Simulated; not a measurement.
**Single-point calculation of LuOs3B2**

System: LuOs3B2 (6 atoms in the cell).
Method: DFT, PBE, plane waves, PAW, no spin polarisation.

The structure derives from an entry of the Crystallography Open Database. Figures and captions count atoms from 1; the log counts them from 0 in places.

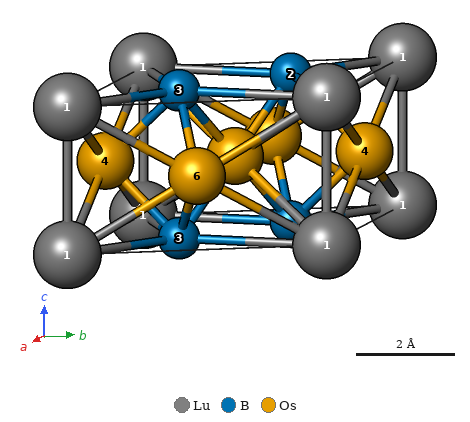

Fig. 1: The structure as given in the input (ball-and-stick view of the cell of the calculation, seen slightly off an axis; atoms are numbered from 1 in the order of the input).

**Key numbers**

| quantity | value |
| --- | --- |
| outcome | converged |
| space group (tolerance 0.01 Å) | P6/mmm (191) |
| electrons treated | 79 |
| free energy | −49199.7572 eV |
| Fermi energy | 20.453 eV |
| pressure | 3.18 GPa |
| largest force (length of the vector) | under 0.001 eV/Å |
| hardware | 2 threads of Arm Neoverse V1, 24 GiB of memory available, shared host |
| wall time | 16 s (CPU time 32 s) |
| peak memory | 0.6 GiB |

Settings chosen away from the usual ones: scf.lower_state_search = "light", scf.n_extra_bands = 16. The program warns: the field gradients leave out spin–orbit coupling. Spin–orbit coupling is left out, which matters for Os.

**The input**
```yaml
crystal:
  lattice:
    - [5.4550006159, 0.0, 0.0]
    - [-2.7275003079, 4.724169111, 0.0]
    - [0.0, 0.0, 3.064]
  atoms:
    - { symbol: Lu, position: [0.0, 0.0, 0.0] }
    - { symbol: B, position: [0.3333333333, 0.6666666667, 0.0] }
    - { symbol: B, position: [0.6666666667, 0.3333333333, 0.0] }
    - { symbol: Os, position: [0.5, 0.0, 0.5] }
    - { symbol: Os, position: [0.5, 0.5, 0.5] }
    - { symbol: Os, position: [0.0, 0.5, 0.5] }
kpoints:
  mp_grid: { grid: [6, 6, 9] }
  band_path:
    path:
      - [0.0, 0.0, 0.0]
      - [0.5, 0.0, 0.0]
      - [0.3333333333, 0.3333333333, 0.0]
      - [0.0, 0.0, 0.0]
      - [0.0, 0.0, 0.5]
      - [0.5, 0.0, 0.5]
      - [0.3333333333, 0.3333333333, 0.5]
      - [0.0, 0.0, 0.5]
      - [0.5, 0.0, 0.5]
    npoints: 14
scf:
  occupations: { method: fermi_dirac, width: 0.08 }
  lower_state_search: light
  n_extra_bands: 16
hamiltonian:
  xc: pbe
  pseudopotentials: { kind: paw }
output:
  forces: true
  stress: true
  eigenvalues: true
  efg: { contact_densities: true }
  populations: true
  write_density: true
  write_potential: true
  elf: true
  volumetric_format: npy
```

Launch command:
```bash
dft run input.yaml --threads 2 --pin off --max-ram 6144MiB --backend cpu --events-out ev --progress --plain --runs-dir out
```

**What the program printed**
```
Lu: projections on atomic orbitals take those of the free atom [Kr 4d10] 4f14 5s2 5p6 5d1 6s2, of charge +0.00 (hamiltonian.pseudopotentials.projection_atoms); the dataset's partial waves leave at most 5.1e-5 of an orbital's norm unspanned inside its sphere
scf.n_extra_bands = 16 over 40 filled bands (N_el = 79.0): the run solves 56 bands
Lu, Os: output.efg is read without spin–orbit coupling, which moves field gradients at and beside such atoms by some per cent and up to a factor of two; PAW files take it under magnetization.noncollinear and magnetization.spin_orbit
Engine: dft, aarch64-unknown-linux-gnu
Pseudopotentials: kind: paw
Pseudopotential: Lu, paw, valence charge 25, recommended cutoff 420 eV (normal), Lu.paw
Pseudopotential: B, paw, valence charge 3, recommended cutoff 420 eV (normal), B.paw
Pseudopotential: Os, paw, valence charge 16, recommended cutoff 420 eV (normal), Os.paw
Functional definition: PBE
  parameter kappa = 0.804
  parameter beta = 0.06672455060314922
  exchange = pbe_x(kappa = kappa, mu = beta*pi^2/3)
  correlation = pbe_c(beta = beta)
Crystal: 6 atoms, lattice volume = 78.960 Å³
Basis set: ecut = 420 eV, 1529 PW (Γ), exchange–correlation on 80×80×48 points (8 copies of the dense FFT grid, shifted against one another)
Bands: 56, of which v1, the nominal top of the filled ones, is band 40 counted from 1 (39 counted from 0)
Symmetry: 24 space group operations
Space group: P6/mmm (ITA 191), of the structure as read, at distance tolerance 4.3e-5 Å
k-points: 35 of 324
Non-local potential: Lu, projectors of the file, l = 0: 3, l = 1: 2, l = 2: 2, l = 3: 3
Non-local potential: B, projectors of the file, l = 0: 2, l = 1: 2, l = 2: 1
Non-local potential: Os, projectors of the file, l = 0: 3, l = 1: 2, l = 2: 2, l = 3: 1
PAW form: soft (Blöchl's): semilocal exchange-correlation on the pseudo side does not see the compensation charge
PAW one-centre angular grid: Lu, 590 points (default); XC on 64 Gauss nodes
PAW one-centre angular grid: B, 110 points (default); XC on 64 Gauss nodes
PAW one-centre angular grid: Os, 590 points (default); XC on 64 Gauss nodes
Initial density: superposition of atomic densities (neutral atoms: chi_scale 0, normalization atom), corrected by the library's trained network
Initial wavefunctions: pseudopotential atomic-orbital guess
Functional: x = pbe(κ = 0.804, μ = 0.2195149727645171), c = pbe(β = 0.06672455060314922)
SCF iter   1: F=—  HF=-49199.763537 eV  |F-HF|=—  |Δ(HF+E_count)|=         —  Δρ=3.14e-3  dr2=8.16e-3  ethr=1.77e-3  ⟨swp⟩=5.8  Hψ=8531  notcnv=0  defer=81
preconditioner: auto → Kerker (q_TF=auto, 2.729 Å⁻¹)  [metal: Δε(μ)=0.033 eV  Ē_g=12.407 eV  σ=0.080 eV  W_gap=0.10  n_scr=32 (ndim 8)  ℏωp=30.4 eV  f_vac=0.000  D(μ)=3.40/eV (n_scr^D=32)]
SCF iter   2: F=—  HF=-49199.757423 eV  |F-HF|=—  |Δ(HF+E_count)|=   6.11e-3  Δρ=1.85e-3  dr2=3.84e-3  ethr=1.03e-5  ⟨swp⟩=3.0  Hψ=4241  notcnv=0  defer=124
SCF iter   3: F=—  HF=-49199.757261 eV  |F-HF|=—  |Δ(HF+E_count)|=   1.61e-4  Δρ=5.58e-4  dr2=4.26e-4  ethr=4.86e-6  ⟨swp⟩=2.7  Hψ=2815  notcnv=0  defer=124
SCF iter   4: F=—  HF=-49199.757233 eV  |F-HF|=—  |Δ(HF+E_count)|=   2.90e-5  Δρ=5.26e-4  dr2=7.94e-5  ethr=5.39e-7  ⟨swp⟩=2.5  Hψ=3172  notcnv=0  defer=124
SCF iter   5: F=—  HF=-49199.757190 eV  |F-HF|=—  |Δ(HF+E_count)|=   4.24e-5  Δρ=3.45e-4  dr2=4.29e-5  ethr=1.01e-7  ⟨swp⟩=3.0  Hψ=3370  notcnv=0  defer=124
SCF iter   6: F=—  HF=-49199.757187 eV  |F-HF|=—  |Δ(HF+E_count)|=   3.52e-6  Δρ=4.85e-5  dr2=1.14e-6  ethr=5.43e-8  ⟨swp⟩=2.1  Hψ=2855  notcnv=0  defer=124
SCF iter   7: F=—  HF=-49199.757187 eV  |F-HF|=—  |Δ(HF+E_count)|=   1.14e-7  Δρ=2.73e-5  dr2=1.42e-7  ethr=1.44e-9  ⟨swp⟩=2.5  Hψ=3178  notcnv=0  defer=124
SCF iter   8: F=-49199.757187 eV  HF=-49199.757187 eV  |F-HF|=1.10e-8  |Δ(HF+E_count)|=   1.36e-8  Δρ=1.03e-5  dr2=2.38e-8  ethr=1.27e-10  ⟨swp⟩=17.1  Hψ=18179  notcnv=0
SCF 1 converged in 8 iterations: F = -49199.757187 eV  dr2 = 2.38e-8
  greatest PAW one-centre occupation: 1.000 electrons in one spin orbital (limit 2), on the Os atom at site 5 (counted from 0), in its partial waves of l = 0
NSCF: frozen V_eff on 113 k-points
SCF converged after 8 iterations
Free energy (F): -49199.757187 eV
Harris-Foulkes:  -49199.757187 eV  (|F-HF|=1.10e-8)
Internal energy: -49199.683087 eV  (E = F + TS)
E sigma→0 (E₀):  -49199.720137 eV
Entropy (-TS):   -0.074100 eV (-12.350 meV/atom)
Fermi energy:    20.452743 eV
--- Per-component energies (eV) ---
  E_band       = -177.503753
  E_kinetic    = 2208.691956
  E_local      = -9128.261975  (includes V_loc(G=0)·N_el)
  E_nonlocal   = 593.112407
  E_hartree    = 3810.982902
  E_xc         = -1085.650168
  E_vxc        = -1190.832666  (∫ρ·V_xc dr)
  E_paw        = -34567.301665  (= ΣΔE_a)
  E_vpaw       = -282.174580  (= ΣTr[D̂ρ^β])
  E_aug_tail   = -0.000227  (compensation charges beyond the density's cutoff)
  E_ewald      = -11031.256318
  E_smearing   = -0.074100  (= −TS)
  E_closure    = 0.000000  (closes the sum)
  Σ components = -49199.757187   (vs F -49199.757187, Δ=0.00e0)
--- Forces (eV/Å), atoms counted from 1 ---
  atom   1  Lu     0.00000000    -0.00000000     0.00000000
  atom   2  B      0.00000000     0.00000000    -0.00000000
  atom   3  B     -0.00000000     0.00000000     0.00000000
  atom   4  Os    -0.00000000    -0.00000000    -0.00000000
  atom   5  Os    -0.00000000     0.00000000    -0.00000000
  atom   6  Os    -0.00000000    -0.00000000     0.00000000
  max |Σ_I F_I| component: 1.85e-17 eV/Å
--- Stress (GPa, compression-positive) ---
        5.836903       0.000000      -0.000000
        0.000000       5.836903      -0.000000
       -0.000000      -0.000000      -2.131410
  P = ⅓ Tr σ = 3.1808 GPa (31.808 kbar)
--- PAW observables at the nuclei: V_zz in 10²¹ V/m², potentials from the cell's mean, atoms counted from 1 ---
  atom   1  Lu V_zz =    +9.929519   η = 0.0000   by run symmetry: allowed
            electrostatic potential = -13879.348867 V   contact ρ = 6964863.187442 e/Å³
  atom   2  B  V_zz =    -0.182854   η = 0.0000   by run symmetry: allowed
            electrostatic potential = -340.007155 V   contact ρ = 487.035230 e/Å³
  atom   3  B  V_zz =    -0.182854   η = 0.0000   by run symmetry: allowed
            electrostatic potential = -340.007155 V   contact ρ = 487.035230 e/Å³
  atom   4  Os V_zz =   -17.498143   η = 0.0712   by run symmetry: allowed
            electrostatic potential = -15462.513723 V   contact ρ = 10311506.163468 e/Å³
  atom   5  Os V_zz =   -17.498143   η = 0.0712   by run symmetry: allowed
            electrostatic potential = -15462.513723 V   contact ρ = 10311506.163482 e/Å³
  atom   6  Os V_zz =   -17.498143   η = 0.0712   by run symmetry: allowed
            electrostatic potential = -15462.513723 V   contact ρ = 10311506.163482 e/Å³
--- Band table (eV; the first three rows and the last of 35) ---
  k-point 0: bands = ["-65.4582", "-65.4112", "-65.4112", "-35.0975", "-25.5969", "-25.0493", "-25.0493", "-24.9276", "-24.8379", "-24.8379", "-24.6290", "-24.6290", "-24.4730", "-5.7853", "-5.7853", "-5.5347", "8.4623", "13.2951", "13.2951", "14.0929", "14.3062", "14.4645", "15.2199", "16.0647", "16.0647", "16.1525", "16.1726", "16.1726", "16.1845", "16.2240", "16.3574", "16.3574", "18.4887", "18.4887", "19.0982", "19.0982", "19.7037", "19.7037", "20.8046", "20.8046", "21.1580", "21.4721", "21.9350", "23.4012", "24.5461", "24.5461", "25.7740", "25.7740", "27.2938", "27.2938", "27.7735", "27.7735", "28.0279", "30.2938", "32.2796", "32.8503"]
  k-point 1: bands = ["-65.4575", "-65.4105", "-65.4105", "-35.0919", "-25.5944", "-25.0469", "-25.0469", "-24.9489", "-24.8578", "-24.8578", "-24.6273", "-24.6273", "-24.4715", "-5.7755", "-5.7755", "-5.6347", "8.6923", "13.0366", "13.5797", "13.5797", "14.3612", "15.3369", "15.5623", "16.0709", "16.0709", "16.1329", "16.1515", "16.1515", "16.1819", "16.2373", "16.5100", "16.5100", "17.3767", "17.3767", "19.7833", "19.7833", "19.9513", "19.9513", "20.6925", "20.6925", "20.9604", "21.2900", "22.3893", "23.4102", "24.4189", "24.4189", "25.3941", "25.3941", "27.6215", "27.6215", "27.6231", "28.2533", "28.2533", "29.9044", "31.9758", "31.9758"]
  k-point 2: bands = ["-65.4557", "-65.4087", "-65.4087", "-35.0779", "-25.5880", "-25.0409", "-25.0409", "-25.0025", "-24.9080", "-24.9080", "-24.6229", "-24.6229", "-24.4677", "-5.8806", "-5.7507", "-5.7507", "9.3346", "12.0057", "14.3267", "14.3458", "14.3458", "15.6970", "16.0302", "16.0302", "16.0983", "16.1414", "16.1414", "16.1747", "16.1860", "16.2659", "16.2659", "16.7780", "16.9159", "16.9159", "19.7788", "19.7788", "19.9971", "19.9971", "20.5075", "20.8114", "20.8114", "21.0209", "23.4333", "23.6083", "23.9827", "23.9827", "25.7374", "25.7374", "26.6284", "27.2035", "27.2035", "29.3570", "29.9537", "29.9537", "30.1493", "30.1493"]
  k-point 34: bands = ["-65.4288", "-65.4288", "-65.4053", "-35.0513", "-25.2688", "-25.2688", "-25.0523", "-25.0523", "-25.0011", "-24.9268", "-24.7226", "-24.5800", "-24.5800", "-6.3054", "-5.6980", "-5.6980", "11.8224", "11.8224", "13.6990", "13.6990", "14.8396", "16.0381", "16.0514", "16.0786", "16.0786", "16.1148", "16.1148", "16.1778", "16.4157", "16.4157", "16.5036", "16.8253", "16.8253", "17.1790", "19.1234", "19.4294", "19.4294", "19.6894", "19.6894", "20.6924", "21.4628", "21.8110", "21.8110", "23.3165", "25.2068", "25.2068", "26.0295", "26.0295", "26.8470", "28.2212", "28.6587", "28.7649", "28.7649", "31.2488", "31.2488", "31.7435"]
--- Löwdin populations: 6 sites ---
  site symbol       q [e]
     0     Lu     24.8227
     1      B      3.7837
     2      B      3.7837
     3     Os     15.4270
     4     Os     15.4270
     5     Os     15.4270
  spilling = 0.004162 (of n_electrons = 79.000000)
```

**File populations.tsv**
```
# site	symbol	l	j	q
# orbitals = lowdin
# n_electrons = 79.000000
# spilling = 0.004162
# projection_atom_Lu: [Kr 4d10] 4f14 5s2 5p6 5d1 6s2
0	Lu	0_5S	-	1.980787
0	Lu	0_6S	-	0.597943
0	Lu	1_5P	-	5.982767
0	Lu	2_5D	-	2.274690
0	Lu	3_4F	-	13.986505
1	B	0_2S	-	1.042192
1	B	1_2P	-	2.741543
2	B	0_2S	-	1.042192
2	B	1_2P	-	2.741543
3	Os	0_5S	-	1.963694
3	Os	0_6S	-	0.602424
3	Os	1_5P	-	5.980681
3	Os	2_5D	-	6.880225
4	Os	0_5S	-	1.963694
4	Os	0_6S	-	0.602424
4	Os	1_5P	-	5.980681
4	Os	2_5D	-	6.880225
5	Os	0_5S	-	1.963694
5	Os	0_6S	-	0.602424
5	Os	1_5P	-	5.980681
5	Os	2_5D	-	6.880225
```

**File rho_z.tsv**
```
# z_ang	rho[e/angstrom^3]
# format = dft-planar-average/11
# lattice	5.455000616	-0.000000000	0.000000000
# lattice	-2.727500308	4.724169111	0.000000000
# lattice	0.000000000	0.000000000	3.064000000
# sites	6
# site	71	0.000000000	0.000000000	0.000000000
# site	5	0.000000000	3.149446074	0.000000000
# site	5	2.727500308	1.574723037	0.000000000
# site	76	2.727500308	-0.000000000	1.532000000
# site	76	1.363750154	2.362084556	1.532000000
# site	76	-1.363750154	2.362084556	1.532000000
0.000000	1.325368e0
0.127667	1.241284e0
0.255333	1.035155e0
0.383000	8.047822e-1
0.510667	6.300222e-1
0.638333	5.471887e-1
0.766000	5.720021e-1
0.893667	7.103527e-1
1.021333	9.363443e-1
1.149000	1.187391e0
1.276667	1.392292e0
1.404333	1.512015e0
1.532000	1.549029e0
1.659667	1.512015e0
1.787333	1.392292e0
1.915000	1.187391e0
2.042667	9.363443e-1
2.170333	7.103527e-1
2.298000	5.720021e-1
2.425667	5.471887e-1
2.553333	6.300222e-1
2.681000	8.047822e-1
2.808667	1.035155e0
2.936333	1.241284e0
```

**File v_z.tsv**
```
# z_ang	v_es[eV]	v_tot[eV]
# format = dft-planar-average/11
# xc	pbe
# density_cutoff_ev	1680
# datasets	Lu=:simpson_from_first_knot:soft	B=:simpson_from_first_knot:soft	Os=:simpson_from_first_knot:soft
# lattice	5.455000616	-0.000000000	0.000000000
# lattice	-2.727500308	4.724169111	0.000000000
# lattice	0.000000000	0.000000000	3.064000000
# sites	6
# site	71	0.000000000	0.000000000	0.000000000
# site	5	0.000000000	3.149446074	0.000000000
# site	5	2.727500308	1.574723037	0.000000000
# site	76	2.727500308	-0.000000000	1.532000000
# site	76	1.363750154	2.362084556	1.532000000
# site	76	-1.363750154	2.362084556	1.532000000
0.000000	8.946930e0	-3.293182e0
0.127667	9.323011e0	-2.884420e0
0.255333	1.035171e1	-1.768697e0
0.383000	1.174205e1	-2.758121e-1
0.510667	1.295480e1	9.784212e-1
0.638333	1.332592e1	1.225256e0
0.766000	1.260504e1	1.586531e-1
0.893667	1.107763e1	-1.921846e0
1.021333	9.185355e0	-4.494131e0
1.149000	7.288300e0	-7.047094e0
1.276667	5.688883e0	-9.167695e0
1.404333	4.614007e0	-1.056678e1
1.532000	4.232314e0	-1.105233e1
1.659667	4.614007e0	-1.056678e1
1.787333	5.688883e0	-9.167695e0
1.915000	7.288300e0	-7.047094e0
2.042667	9.185355e0	-4.494131e0
2.170333	1.107763e1	-1.921846e0
2.298000	1.260504e1	1.586531e-1
2.425667	1.332592e1	1.225256e0
2.553333	1.295480e1	9.784212e-1
2.681000	1.174205e1	-2.758121e-1
2.808667	1.035171e1	-1.768697e0
2.936333	9.323011e0	-2.884420e0
```

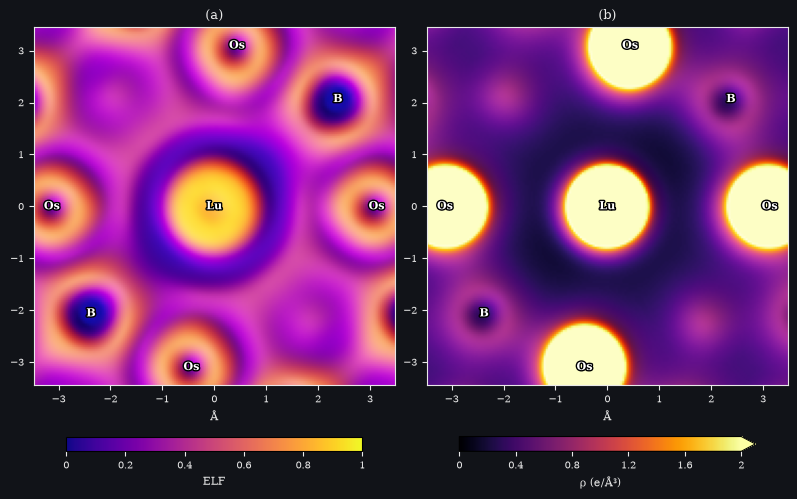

Fig. 2: (a) ELF; (b) valence charge density (pseudo) on the (111) plane of the conventional cell. The plane passes through Lu, B and Os nuclei. B–Os (2.20 Å): ρ is about 0.71 e/Å³ halfway, with its minimum of 0.62 e/Å³ about 0.9 Å from B; the ELF is about 0.35 at the midpoint. Lu–Os (3.13 Å): the density is about 0.21 e/Å³ at the midpoint; the ELF is about 0.30 at the midpoint (no localised pair between them). Lu–B (3.15 Å): ρ at the midpoint is about 0.14 e/Å³; the ELF is about 0.10 at the midpoint; a polar contact without a shared pair, in a metal. Away from the nuclei the density in this plane falls to 0.14 e/Å³ at its lowest. The strong features right at Lu and Os lie inside the PAW spheres (semicore, d or f shells) and say nothing about bonding. Core electrons are frozen (PAW), so the fields are smoothed inside the atomic spheres.
